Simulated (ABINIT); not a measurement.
# BeTe (F-43m): a self-consistent loop beyond G0W0, cycle by cycle, part 2 of 2

Aim: iterate the self-energy on BeTe (F-43m) and follow the gap from cycle to cycle.

ABINIT 10.8.3; PBE and many-body steps on it, plane waves. Known limits of the many-body steps: not at the basis limit; no spin-orbit coupling; coarse k mesh.

So far. Step 5 (evGW0, cycle 1): Against G0W0 in ABINIT (4×4×4 mesh, 132 bands, screening to 163.3 eV, Godby-Needs plasmon pole), the gap moves by +0.189 eV. This first cycle still uses the starting levels; it takes the full correction, at all points of the mesh, and its linearised value is 2.806 eV. Step 6 (evGW0, cycle 2): Against the cycle before, the gap moves by −0.086 eV.

**7. evGW0, cycle 3**

Level of this step: evGW0 on PBE, plane waves, norm-conserving pseudopotentials (ABINIT).

File run.abi:

```
acell 3*1.0 Angstrom
rprim 
  -0.000000000000 2.831458787600 2.831458787600
  2.831458787600 0.000000000000 2.831458787600
  2.831458787600 2.831458787600 0.000000000000
ntypat 2
znucl 4 52
natom 2
typat 1 2
xred 
  0.000000000000 0.000000000000 0.000000000000
  0.750000000000 0.750000000000 0.750000000000
pp_dirpath "pseudos"
pseudos "Be.upf, Te.upf"
ecut 49
ngkpt 4 4 4
nshiftk 1
shiftk 0 0 0
kptopt 1
chksymbreak 0
istwfk *1
occopt 1
irdwfk 1
optdriver 4
nband 132
gwcalctyp 10
ecutsigx 49
symsigma 1
nkptgw 8
kptgw 
  0.0000000000 0.0000000000 0.0000000000
  0.2500000000 0.0000000000 0.0000000000
  0.5000000000 0.0000000000 0.0000000000
  0.2500000000 0.2500000000 0.0000000000
  0.5000000000 0.2500000000 0.0000000000
  -0.2500000000 0.2500000000 0.0000000000
  0.5000000000 0.5000000000 0.0000000000
  -0.2500000000 0.5000000000 0.2500000000
bdgw 
  12 18
  12 18
  12 18
  12 18
  12 18
  12 18
  12 18
  12 18
ecuteps 6
irdscr 1
ppmodel 1
irdqps 1
indata_prefix "in"
outdata_prefix "out"
tmpdata_prefix "tmp"
```

Launch:

```
$ OMP_NUM_THREADS=1 mpirun -n 8 abinit run.abi > log
```

Log:

```text
.Version 10.8.3 of ABINIT. v10.8.2 released Aug 2026.

 Symmetries : space group F-4 3 m (#216); Bravais cF (face-center cubic)
[... echo of the input left out ...]
== DATASET  1 ==================================================================
-   mpi_nproc: 8, omp_nthreads: 1 (-1 if OMP is not activated)

--- !DatasetInfo
iteration_state: {dtset: 1, }
dimensions: {natom: 2, nkpt: 8, mband: 132, nsppol: 1, nspinor: 1, nspden: 1, mpw: 5044, }
cutoff_energies: {ecut:  49.0, pawecutdg:  -1.0, }
[...]
.  kptgw no:  3; Maximum DeltaE = (   0.007   0.000) for band index:  1
[...]
.  kptgw no:  7; Maximum DeltaE = (   0.003   0.000) for band index:  1
.  kptgw no:  8; Maximum DeltaE = (   0.005  -0.000) for band index:  1

== END DATASET(S) ==============================================================
================================================================================

 -outvars: echo values of variables after computation  --------
           etotal      0.0000000000E+00
            nband         132
             nkpt           8
          spgroup         216
 [... the other variables as echoed above ...]

 Calculation completed.
```

The job ended after 96 s (8 MPI ranks of Arm Neoverse N1, shared host; peak memory 2.2 GiB).

This step gave:

```yaml
quasiparticle_gap_on_the_mesh: 2.915 eV
gap_of_the_density_functional_on_the_mesh: 2.027 eV
k_of_the_valence_top: 0, 0, 0
k_of_the_conduction_bottom: 0.5, 0.5, 0
least_direct_quasiparticle_gap_on_the_computed_points: 4.807 eV
```

Against the cycle before, the gap moves by +0.006 eV.

**8. Screening, 4×4×4 mesh, 132 bands, screening to 163.3 eV**

This step: RPA screening on PBE, plane waves, norm-conserving pseudopotentials.

File run.abi:

```
acell 3*1.0 Angstrom
rprim 
  -0.000000000000 2.831458787600 2.831458787600
  2.831458787600 0.000000000000 2.831458787600
  2.831458787600 2.831458787600 0.000000000000
ntypat 2
znucl 4 52
natom 2
typat 1 2
xred 
  0.000000000000 0.000000000000 0.000000000000
  0.750000000000 0.750000000000 0.750000000000
pp_dirpath "pseudos"
pseudos "Be.upf, Te.upf"
ecut 49
ngkpt 4 4 4
nshiftk 1
shiftk 0 0 0
kptopt 1
chksymbreak 0
istwfk *1
occopt 1
irdwfk 1
optdriver 3
nband 132
ecuteps 6
inclvkb 2
awtr 1
symchi 1
gwcalctyp 10
mbpt_sciss 1.165 eV
nqptdm 1
qptdm 
  0 0 0
indata_prefix "in"
outdata_prefix "out"
tmpdata_prefix "tmp"
```

Log:

```text
.Version 10.8.3 of ABINIT. v10.8.2 released Aug 2026.

 Symmetries : space group F-4 3 m (#216); Bravais cF (face-center cubic)
[... echo of the input left out ...]
== DATASET  1 ==================================================================
-   mpi_nproc: 8, omp_nthreads: 1 (-1 if OMP is not activated)

--- !DatasetInfo
iteration_state: {dtset: 1, }
dimensions: {natom: 2, nkpt: 8, mband: 132, nsppol: 1, nspinor: 1, nspden: 1, mpw: 5044, }
cutoff_energies: {ecut:  49.0, pawecutdg:  -1.0, }
electrons: {nelect:   2.80000000E+01, charge:   0.00000000E+00, occopt:   1.00000000E+00, tsmear:   1.00000000E-02, }

 SCREENING: Calculation of the susceptibility and dielectric matrices

 Based on a program developped by R.W. Godby, V. Olevano, G. Onida, and L. Reining.
 Incorporated in ABINIT by V. Olevano, G.-M. Rignanese, and M. Torrent.
.Using double precision arithmetic ; gwpc =  8

[... cell and pseudopotentials left out ...]
--------------------------------------------------------------------------------

 ==== K-mesh for the wavefunctions ====
 Number of points in the irreducible wedge :     8
[... list of points left out ...]
 Together with 24 symmetry operations and time-reversal symmetry
 yields    64 points in the full Brillouin Zone.

 ==== Q-mesh for the screening function ====
 Number of points in the irreducible wedge :     8
[... list of points left out ...]
 Together with 24 symmetry operations and time-reversal symmetry
 yields    64 points in the full Brillouin Zone.

 setmesh: FFT mesh size selected  =    32x   32x   32
          total number of points  =        32768

 vcoul_init : cutoff-mode = AUXILIARY_FUNCTION
 q-points for optical limit:   1
     1)      0.000010    0.000020    0.000030

 Dielectric matrix will be calculated only for some
 selected q points provided by the user through the input variables
 nqptdm and qptdm

- screening: taking advantage of time-reversal symmetry
- Maximum band index for partially occupied states nbvw = 14
- Remaining bands to be divided among processors   nbcw = 118
- Number of bands treated by each node ~14

 rdqps: reading QP wavefunctions of the previous step
        looking for file in_QPS
 file not found, 1st iteration initialized with KS eigenelements

 screening : performing a first self-consistency
 update of the energies in W by a scissor operator
 applying a scissor operator of [eV] :   1.165

 Number of electrons calculated from density =   28.0000; Expected =   28.0000
 average of density, n =  0.091390
 r_s =    1.3772
 omega_plasma =   29.1612 [eV]

 calculating chi0 at frequencies [eV] :
  1    0.000000E+00    0.000000E+00
  2    0.000000E+00    2.916124E+01

--------------------------------------------------------------------------------
  q-point number  1        q = ( 0.000000, 0.000000, 0.000000) [r.l.u.]
--------------------------------------------------------------------------------
[... chi0 elements left out ...]
 For q-point:  0.000010 0.000020 0.000030
  dielectric constant =   7.5449
  dielectric constant without local fields =   8.5219

  Average fulfillment of the sum rule on Im[epsilon] for q-point    1 :     71.43  [%]
[... wings left out ...]
== END DATASET(S) ==============================================================
================================================================================

 -outvars: echo values of variables after computation  --------
           etotal      0.0000000000E+00
            nband         132
             nkpt           8
          spgroup         216
 [... the other variables as echoed above ...]

 Calculation completed.
```

The job ended after 15 s (8 MPI ranks; peak memory 1.7 GiB).

Numbers from this step:

```yaml
eps_infinity_with_local_fields_on_this_mesh_along_the_program_s_q_direction: 7.545
the_same_without_local_fields: 8.522
plasma_frequency: 29.16 eV
plane_waves_in_the_screening_matrix: 181
```

This screening uses the functional's bands under a rigid shift, the mean opening of the cycle before.

**9. Screening, 4×4×4 mesh, 132 bands, screening to 163.3 eV**

This step: RPA screening on PBE from quasiparticle energies, plane waves, norm-conserving pseudopotentials.

Edit run.abi of step 8 so:

```diff
@@ -29,7 +29,13 @@
 symchi 1
+irdqps 1
 gwcalctyp 10
-mbpt_sciss 1.165 eV
-nqptdm 1
+nqptdm 7
 qptdm 
-  0 0 0
+  0.2500000000 0.0000000000 0.0000000000
+  0.5000000000 0.0000000000 0.0000000000
+  0.2500000000 0.2500000000 0.0000000000
+  0.5000000000 0.2500000000 0.0000000000
+  -0.2500000000 0.2500000000 0.0000000000
+  0.5000000000 0.5000000000 0.0000000000
+  -0.2500000000 0.5000000000 0.2500000000
 indata_prefix "in"
```

File mrgscr.stdin:

```
2
merged
q0_SCR
out_SCR
1
```

Launch:

```
$ OMP_NUM_THREADS=1 mpirun -n 8 abinit run.abi > log; mrgscr < mrgscr.stdin
```

Log:

```text
.Version 10.8.3 of ABINIT. v10.8.2 released Aug 2026.

 Symmetries : space group F-4 3 m (#216); Bravais cF (face-center cubic)
[... echo of the input left out ...]
== DATASET  1 ==================================================================
-   mpi_nproc: 8, omp_nthreads: 1 (-1 if OMP is not activated)

--- !DatasetInfo
iteration_state: {dtset: 1, }
dimensions: {natom: 2, nkpt: 8, mband: 132, nsppol: 1, nspinor: 1, nspden: 1, mpw: 5044, }
cutoff_energies: {ecut:  49.0, pawecutdg:  -1.0, }
[...]
q-point number  1        q = ( 0.250000, 0.000000, 0.000000) [r.l.u.]
--------------------------------------------------------------------------------
[... chi0 elements left out ...]
  Average fulfillment of the sum rule on Im[epsilon] for q-point    2 :     81.18  [%]

--------------------------------------------------------------------------------
  q-point number  2        q = ( 0.500000, 0.000000, 0.000000) [r.l.u.]
--------------------------------------------------------------------------------
[... chi0 elements left out ...]
  Average fulfillment of the sum rule on Im[epsilon] for q-point    3 :     76.37  [%]

 [... 5 further q-points ...]
```

Run time: 85 s. Hardware: 8 MPI ranks; peak memory 1.7 GiB; 10 min of CPU time.

Numbers from this step:

```yaml
plasma_frequency: 29.16 eV
plane_waves_in_the_screening_matrix: 181
```

This screening reads the quasiparticle levels of the cycle before.

**10. evGW, cycle 1**

This step: evGW on PBE, plane waves, norm-conserving pseudopotentials.

Edit run.abi of step 9 so:

```diff
@@ -23,12 +23,10 @@
 irdwfk 1
-optdriver 3
+optdriver 4
 nband 132
-ecuteps 6
-inclvkb 2
-awtr 1
-symchi 1
-irdqps 1
 gwcalctyp 10
-nqptdm 7
-qptdm 
+ecutsigx 49
+symsigma 1
+nkptgw 8
+kptgw 
+  0.0000000000 0.0000000000 0.0000000000
   0.2500000000 0.0000000000 0.0000000000
@@ -40,2 +38,15 @@
   -0.2500000000 0.5000000000 0.2500000000
+bdgw 
+  12 18
+  12 18
+  12 18
+  12 18
+  12 18
+  12 18
+  12 18
+  12 18
+ecuteps 6
+irdscr 1
+ppmodel 1
+irdqps 1
 indata_prefix "in"
```

Launch:

```
$ OMP_NUM_THREADS=1 mpirun -n 8 abinit run.abi > log
```

Log:

```text
.Version 10.8.3 of ABINIT. v10.8.2 released Aug 2026.

 Symmetries : space group F-4 3 m (#216); Bravais cF (face-center cubic)
[... echo of the input left out ...]
== DATASET  1 ==================================================================
-   mpi_nproc: 8, omp_nthreads: 1 (-1 if OMP is not activated)

--- !DatasetInfo
iteration_state: {dtset: 1, }
dimensions: {natom: 2, nkpt: 8, mband: 132, nsppol: 1, nspinor: 1, nspden: 1, mpw: 5044, }
cutoff_energies: {ecut:  49.0, pawecutdg:  -1.0, }
[...]
.  kptgw no:  3; Maximum DeltaE = (  -0.055  -0.000) for band index:  7
[...]
.  kptgw no:  7; Maximum DeltaE = (  -0.080   0.000) for band index:  6
.  kptgw no:  8; Maximum DeltaE = (  -0.076   0.000) for band index:  6

== END DATASET(S) ==============================================================
================================================================================

 -outvars: echo values of variables after computation  --------
           etotal      0.0000000000E+00
            nband         132
             nkpt           8
          spgroup         216
 [... the other variables as echoed above ...]

 Calculation completed.
```

It took 1.8 min on 8 MPI ranks; peak memory 2.2 GiB; 13 min of CPU time.

This step gave:

```yaml
quasiparticle_gap_on_the_mesh: 3.086 eV
gap_of_the_density_functional_on_the_mesh: 2.027 eV
k_of_the_valence_top: 0, 0, 0
k_of_the_conduction_bottom: 0.5, 0.5, 0
least_direct_quasiparticle_gap_on_the_computed_points: 4.995 eV
```

Against G0W0 in ABINIT (4×4×4 mesh, 132 bands, screening to 163.3 eV, Godby-Needs plasmon pole), the gap moves by +0.280 eV.

**11. Screening, 4×4×4 mesh, 132 bands, screening to 163.3 eV**

This step: RPA screening on PBE, plane waves, norm-conserving pseudopotentials.

File run.abi:

```
acell 3*1.0 Angstrom
rprim 
  -0.000000000000 2.831458787600 2.831458787600
  2.831458787600 0.000000000000 2.831458787600
  2.831458787600 2.831458787600 0.000000000000
ntypat 2
znucl 4 52
natom 2
typat 1 2
xred 
  0.000000000000 0.000000000000 0.000000000000
  0.750000000000 0.750000000000 0.750000000000
pp_dirpath "pseudos"
pseudos "Be.upf, Te.upf"
ecut 49
ngkpt 4 4 4
nshiftk 1
shiftk 0 0 0
kptopt 1
chksymbreak 0
istwfk *1
occopt 1
irdwfk 1
optdriver 3
nband 132
ecuteps 6
inclvkb 2
awtr 1
symchi 1
gwcalctyp 10
mbpt_sciss 1.362 eV
nqptdm 1
qptdm 
  0 0 0
indata_prefix "in"
outdata_prefix "out"
tmpdata_prefix "tmp"
```

Log:

```text
.Version 10.8.3 of ABINIT. v10.8.2 released Aug 2026.

 Symmetries : space group F-4 3 m (#216); Bravais cF (face-center cubic)
[... echo of the input left out ...]
== DATASET  1 ==================================================================
-   mpi_nproc: 8, omp_nthreads: 1 (-1 if OMP is not activated)

--- !DatasetInfo
iteration_state: {dtset: 1, }
dimensions: {natom: 2, nkpt: 8, mband: 132, nsppol: 1, nspinor: 1, nspden: 1, mpw: 5044, }
cutoff_energies: {ecut:  49.0, pawecutdg:  -1.0, }
[...]
[... chi0 elements left out ...]
 For q-point:  0.000010 0.000020 0.000030
  dielectric constant =   7.3531
  dielectric constant without local fields =   8.2870

  Average fulfillment of the sum rule on Im[epsilon] for q-point    1 :     71.71  [%]
[... wings left out ...]
== END DATASET(S) ==============================================================
================================================================================

 -outvars: echo values of variables after computation  --------
           etotal      0.0000000000E+00
            nband         132
             nkpt           8
          spgroup         216
 [... the other variables as echoed above ...]

 Calculation completed.
```

Elapsed: 15 s, on 8 MPI ranks; peak memory 1.6 GiB.

This step gave:

* ε∞ with local fields, on this mesh, along the program's q direction: 7.353
* the same without local fields: 8.287
* plasma frequency: 29.16 eV
* plane waves in the screening matrix: 181

This screening uses the functional's bands under a rigid shift, the mean opening of the cycle before.

**12. Screening, 4×4×4 mesh, 132 bands, screening to 163.3 eV**

This step: RPA screening on PBE from quasiparticle energies, plane waves, norm-conserving pseudopotentials.

Edit run.abi of step 11 so:

```diff
@@ -29,7 +29,13 @@
 symchi 1
+irdqps 1
 gwcalctyp 10
-mbpt_sciss 1.362 eV
-nqptdm 1
+nqptdm 7
 qptdm 
-  0 0 0
+  0.2500000000 0.0000000000 0.0000000000
+  0.5000000000 0.0000000000 0.0000000000
+  0.2500000000 0.2500000000 0.0000000000
+  0.5000000000 0.2500000000 0.0000000000
+  -0.2500000000 0.2500000000 0.0000000000
+  0.5000000000 0.5000000000 0.0000000000
+  -0.2500000000 0.5000000000 0.2500000000
 indata_prefix "in"
```

mrgscr.stdin is that of step 9.

Launch:

```
$ OMP_NUM_THREADS=1 mpirun -n 8 abinit run.abi > log; mrgscr < mrgscr.stdin
```

Log:

```text
.Version 10.8.3 of ABINIT. v10.8.2 released Aug 2026.

 Symmetries : space group F-4 3 m (#216); Bravais cF (face-center cubic)
[... echo of the input left out ...]
== DATASET  1 ==================================================================
-   mpi_nproc: 8, omp_nthreads: 1 (-1 if OMP is not activated)

--- !DatasetInfo
iteration_state: {dtset: 1, }
dimensions: {natom: 2, nkpt: 8, mband: 132, nsppol: 1, nspinor: 1, nspden: 1, mpw: 5044, }
cutoff_energies: {ecut:  49.0, pawecutdg:  -1.0, }
[...]
q-point number  1        q = ( 0.250000, 0.000000, 0.000000) [r.l.u.]
--------------------------------------------------------------------------------
[... chi0 elements left out ...]
  Average fulfillment of the sum rule on Im[epsilon] for q-point    2 :     81.67  [%]

--------------------------------------------------------------------------------
  q-point number  2        q = ( 0.500000, 0.000000, 0.000000) [r.l.u.]
--------------------------------------------------------------------------------
[... chi0 elements left out ...]
  Average fulfillment of the sum rule on Im[epsilon] for q-point    3 :     76.61  [%]

 [... 5 further q-points ...]
```

Run time: 84 s. Hardware: 8 MPI ranks; peak memory 1.7 GiB; 10 min of CPU time.

This step gave:

- plasma frequency: 29.16 eV
- plane waves in the screening matrix: 181

This screening reads the quasiparticle levels of the cycle before.

**13. evGW, cycle 2**

This step: evGW on PBE, plane waves, norm-conserving pseudopotentials.

Edit run.abi of step 12 so:

```diff
@@ -23,12 +23,10 @@
 irdwfk 1
-optdriver 3
+optdriver 4
 nband 132
-ecuteps 6
-inclvkb 2
-awtr 1
-symchi 1
-irdqps 1
 gwcalctyp 10
-nqptdm 7
-qptdm 
+ecutsigx 49
+symsigma 1
+nkptgw 8
+kptgw 
+  0.0000000000 0.0000000000 0.0000000000
   0.2500000000 0.0000000000 0.0000000000
@@ -40,2 +38,15 @@
   -0.2500000000 0.5000000000 0.2500000000
+bdgw 
+  12 18
+  12 18
+  12 18
+  12 18
+  12 18
+  12 18
+  12 18
+  12 18
+ecuteps 6
+irdscr 1
+ppmodel 1
+irdqps 1
 indata_prefix "in"
```

Launch:

```
$ OMP_NUM_THREADS=1 mpirun -n 8 abinit run.abi > log
```

Log:

```text
.Version 10.8.3 of ABINIT. v10.8.2 released Aug 2026.

 Symmetries : space group F-4 3 m (#216); Bravais cF (face-center cubic)
[... echo of the input left out ...]
== DATASET  1 ==================================================================
-   mpi_nproc: 8, omp_nthreads: 1 (-1 if OMP is not activated)

--- !DatasetInfo
iteration_state: {dtset: 1, }
dimensions: {natom: 2, nkpt: 8, mband: 132, nsppol: 1, nspinor: 1, nspden: 1, mpw: 5044, }
cutoff_energies: {ecut:  49.0, pawecutdg:  -1.0, }
[...]
.  kptgw no:  6; Maximum DeltaE = (   0.006  -0.000) for band index:  2
.  kptgw no:  7; Maximum DeltaE = (  -0.022  -0.017) for band index:  6
.  kptgw no:  8; Maximum DeltaE = (   0.008  -0.000) for band index:  2

== END DATASET(S) ==============================================================
================================================================================

 -outvars: echo values of variables after computation  --------
           etotal      0.0000000000E+00
            nband         132
             nkpt           8
          spgroup         216
 [... the other variables as echoed above ...]

 Calculation completed.
```

Run time: 96 s. Hardware: 8 MPI ranks; peak memory 2.2 GiB; 12 min of CPU time.

Numbers from this step:

- quasiparticle gap on the mesh: 3.092 eV
- gap of the density functional on the mesh: 2.027 eV
- k of the valence top: 0, 0, 0
- k of the conduction bottom: 0.5, 0.5, 0
- least direct quasiparticle gap on the computed points: 5.001 eV

Against the cycle before, the gap moves by +0.006 eV.

**14. The runs together**

Times are wall times on 8 MPI ranks of Arm Neoverse N1, shared host. The host was busy with other work, so they are no guide to cost. A run's time includes the screening step that it read.

```tsv
run	mesh	bands	screening cutoff (eV)	DFT gap (eV)	gap on the mesh (eV)	direct (eV)	ε∞ used	time
G0W0	4×4×4	132	163.3	2.027	2.806	4.677	8.99	95 s
evGW0, cycle 1	4×4×4	132	163.3	2.027	2.995	4.929	8.99	2.9 min
evGW0, cycle 2	4×4×4	132	163.3	2.027	2.909	4.794	8.99	3 min
evGW0, cycle 3	4×4×4	132	163.3	2.027	2.915	4.807	8.99	3 min
evGW, cycle 1	4×4×4	132	163.3	2.027	3.086	4.995	7.54	3.4 min
evGW, cycle 2	4×4×4	132	163.3	2.027	3.092	5.001	7.35	3.3 min
```

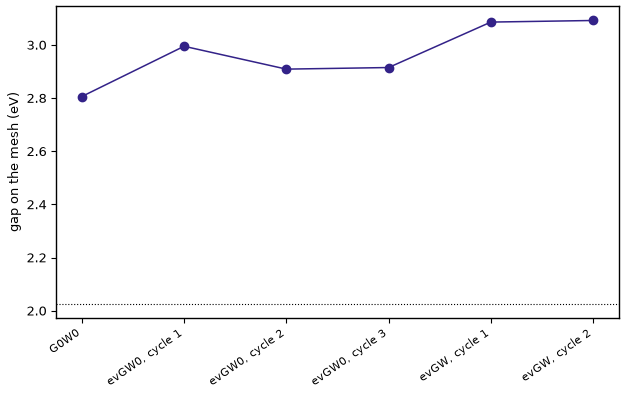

The gap through the cycles; the dotted line is the starting gap.

**15. Outcome**

| Item | Value |
| --- | --- |
| G0W0 | 2.806 eV |
| evGW0, cycle 1 | 2.995 eV |
| evGW0, cycle 2 | 2.909 eV |
| evGW0, cycle 3 | 2.915 eV |
| evGW, cycle 1 | 3.086 eV |
| evGW, cycle 2 | 3.092 eV |
| known limits | not at the basis limit; no spin-orbit coupling; coarse k mesh |

What this shows: Only the bands that the input lists are updated; the others, empty or deep, keep the functional's energies or take a rigid shift. The evGW loop starts from the last levels of evGW0, so its cycles and time come on top of those. evGW0 ends at 2.92 eV, +0.11 eV from G0W0, after 3 cycles that took 4.7 min beside the first screening; the last moved the gap by 0.006 eV. evGW ends at 3.09 eV, +0.29 eV from G0W0, after 2 cycles that took 6.7 min beside the first screening; the last moved the gap by 0.006 eV. The first cycle of evGW0 takes the full correction, without the factor Z, so it overshoots the one-shot value. Against experiment, by evGW, cycle 2: the gap of 3.09 eV lies +0.39 eV from the measured 2.7 eV (indirect, quoted 1997); the gap of 3.09 eV lies +0.29 eV from the measured 2.8 eV (indirect, quoted 1997). These are gaps on the mesh, at modest bands and cutoff. The calculation has static nuclei and no excitons; a measured gap holds zero-point and thermal motion, which mostly lowers it. With atoms this heavy the missing spin-orbit coupling can matter too. Bands and cutoff are finite, so the gap is not at the basis limit. The miss can reach some tenths of an eV and take either sign; the mesh is an error of its own. The 4×4×4 mesh is coarse for this cell, which bears on the long-range parts of exchange and screening. In the updated screening the q = 0 part is built from Kohn-Sham bands under a rigid shift, the other q from the quasiparticle levels.

[Paths, hosts, dates, memory and timing lines, banners, echoed tables and standing remarks are left out of the program output.]

[Logs are printed without paths, hosts, clocks, repeated set-up lines and the standing remarks that a program may print on its own settings, such as how far it seeks lower states.]

[Runs of the session that timed out or met a known fault of the program may be left out.]

[Hosts, paths, dates, database ids (printed as entryN), source tags and the programs' standing remarks are cut or masked in the printed files.]

[G0W0 gaps are taken among the corrected bands and points alone; a level outside them can change the order at an edge.]

[Where the unnamed code stands beside ABINIT at settings called matched, ABINIT's density can come from a denser mesh and the files from another edition; pairs whose starting gaps differed by over 0.03 eV were left out, so agreement reads better than it is.]
